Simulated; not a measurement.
# GaP: electron bands under strain

GaP in the cubic space group F4̄3m, a = 5.451 Å. An LDA calculation by the program (a plane-wave cutoff of 420 eV and 6 × 6 × 6 k-points). Changes of the cell edges count from the unstrained cell. Each panel has its zero at its own valence-band top.

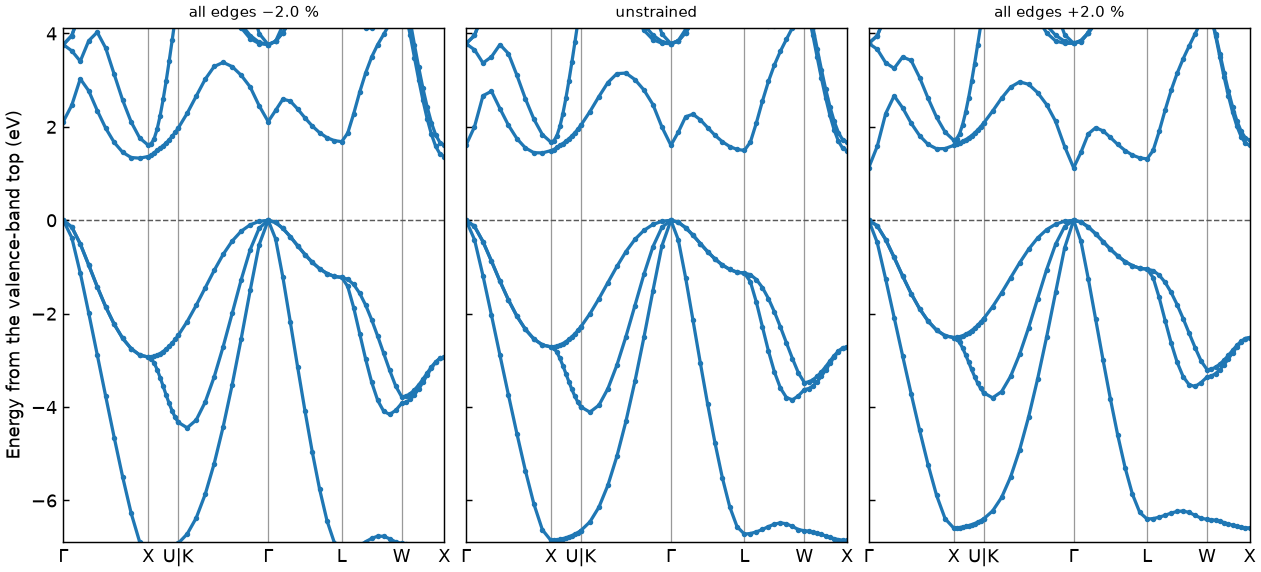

```
            cell  gap on the path (eV)  smallest vertical gap (eV)  valence top                               conduction bottom
all edges −2.0 %                  1.33                        2.11            Γ  between X and Γ (about 10 % of the way from X)
      unstrained                  1.44                        1.61            Γ  between X and Γ (about 10 % of the way from X)
all edges +2.0 %                  1.12                        1.12            Γ                                               Γ
```

The gap on this path is largest in the unstrained cell, 1.44 eV, and smallest at all edges +2.0 %, 1.12 eV. LDA as a rule gives too small a gap, so the measured one is probably larger.

Measured cost of the runs behind these results (SCF and bands, LDA, GaP, 2 atoms, k-mesh 6×6×6, cutoff 420 eV): 3 runs, 1.2 to 1.6 s each, on 14 threads of Arm Neoverse V2, shared host.
